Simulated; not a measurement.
Single-point calculation, with input and output: C2H3ClFGa

The run: single-point calculation of C2H3ClFGa. Method and program: RKS wB97X-V/cc-pVTZ.

Some settings of this run were made unusual or wrong on purpose. The geometry comes from this level: PBE0-D4/def2-TZVP. Figures and captions count atoms from 1; the log counts them from 0 in places.

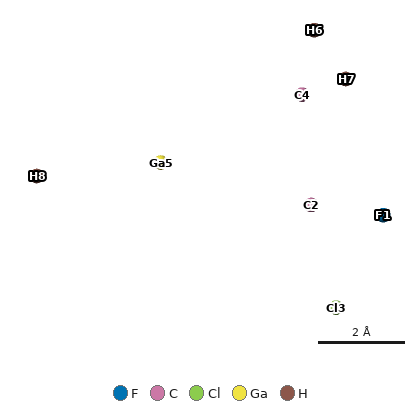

Figure 1. The structure as given in the input (stick view, seen on its broad side; atoms are numbered from 1 in the order of the input). Sticks are drawn by distance; a stretched bond gets none, so the picture shows separate pieces.

### The input
```yaml
crystal:
  periodic: [false, false, false]
  atoms:
    - {symbol: F, position_ang: [2.126242, 0.368723, 3.242006]}
    - {symbol: C, position_ang: [1.206071, -0.315167, 0.959206]}
    - {symbol: Cl, position_ang: [3.747481, -1.348999, -1.040568]}
    - {symbol: C, position_ang: [-0.414444, 1.594586, -0.449700]}
    - {symbol: Ga, position_ang: [-1.788582, -1.858598, -0.537652]}
    - {symbol: H, position_ang: [-1.542351, 2.685176, 0.896406]}
    - {symbol: H, position_ang: [0.426396, 2.781016, -1.903367]}
    - {symbol: H, position_ang: [-3.586771, -4.014644, -1.271779]}
basis:
  gaussian: {orbitals: cc-pVTZ, final_grid: {core_spheres: 5, valence_spheres: 4, degree: 11}}
hamiltonian: {xc: {name: wB97X-V}}
output: {forces: true}
```

Run on 4 threads of Intel Xeon, 15 GiB of memory available, shared host.

Run as:
```bash
dft run in.yaml --threads 4 --pin off --events-out ev --progress --plain --max-ram 10444MiB
```

### Log
```
Functional definition: wB97X-V
  name "wB97X-V"
  cite "Mardirossian & Head-Gordon, Phys. Chem. Chem. Phys. 16, 9904 (2014) doi:10.1039/C3CP54374A"
  cite "Becke, J. Chem. Phys. 107, 8554 (1997) doi:10.1063/1.475007"
  cite "Vydrov & Van Voorhis, J. Chem. Phys. 133, 244103 (2010) doi:10.1063/1.3521275"
  parameter omega = 0.3/bohr
  parameter cx = 0.167
  parameter cx1 = 0.603
  parameter cx2 = 1.194
  parameter css0 = 0.556
  parameter css1 = -0.257
  parameter cos0 = 1.219
  parameter cos1 = -1.850
  parameter b = 6.0
  parameter c = 0.01
  exchange = spin_sum(e_x_unif_sr(omega)*poly(b97_u_x, 1 - cx, cx1, cx2)) + cx*exact_x_sr(omega) + exact_x_lr(omega)
  correlation = spin_sum(e_c_pw_same_spin*poly(b97_u_same, css0, css1))
      + integral(e_c_pw_opposite_spin*poly(b97_u_opposite, cos0, cos1)) + vv10(b, c)
1334 factors; their error is unknown
292 factors; integrals over basis functions are off by at most 6.6e-5 eV
mean field evaluation 1: about -69686.5177 eV, gradient 6.7e1 eV
mean field evaluation 2: about -69169.1729 eV, gradient 3.0e2 eV
mean field evaluation 4: about -69678.8535 eV, gradient 8.6e1 eV
mean field evaluation 8: about -69706.2347 eV, gradient 7.1e-1 eV
mean field evaluation 16: about -69706.4061 eV, gradient 1.9e-5 eV
mean field evaluation 32: about -69705.9083 eV, gradient 3.2e0 eV
mean field -69706.40605379 eV, -2561.6631737778 hartree, gradient 1.9e-5 eV, S^2 0.000000; 4 other end points of the search recorded, 0 dependent functions left out
the calculation of the forces begins
reference -69706.40605086 eV, -2561.6631736701 hartree; 36, 36 occupied and 173, 173 virtual orbitals, 1334 factors
Total energy: -69706.40605086 eV, -2561.6631736701 hartree
Atom 0 at     2.126242     0.368723     3.242006 Å, force    -1.225880    -0.819462    -2.911860 eV/Å
Atom 1 at     1.206071    -0.315167     0.959206 Å, force     1.748295     0.432057     1.373837 eV/Å
Atom 2 at     3.747481    -1.348999    -1.040568 Å, force    -1.352522     0.555453     0.991350 eV/Å
Atom 3 at    -0.414444     1.594586    -0.449700 Å, force     0.260066     3.268730     0.314904 eV/Å
Atom 4 at    -1.788582    -1.858598    -0.537652 Å, force    -0.701612    -1.152492    -0.250415 eV/Å
Atom 5 at    -1.542351     2.685176     0.896406 Å, force     1.926895    -1.689278    -2.563289 eV/Å
Atom 6 at     0.426396     2.781016    -1.903367 Å, force    -1.723428    -1.912072     2.614214 eV/Å
Atom 7 at    -3.586771    -4.014644    -1.271779 Å, force     1.068186     1.317066     0.431259 eV/Å
Dipole moment:    -1.515875     0.616755    -0.628945 e Å
```

### What the run reported

```json
{"quantity": "outcome", "value": "converged"}
{"quantity": "total energy", "value": "−69706.4061 eV"}
{"quantity": "SCF solution under orbital rotations", "value": "stable"}
{"quantity": "largest force (length of the vector)", "value": "3.669 eV/Å"}
{"quantity": "dipole moment", "value": "8.42 D"}
{"quantity": "wall time", "value": "8 s (CPU time 27 s)"}
{"quantity": "peak memory", "value": "0.8 GiB"}
```

This input holds a deliberate fault: the coordinates are scaled as if typed in the wrong unit. The program still converged; that alone doesn't make its numbers results for the intended system.
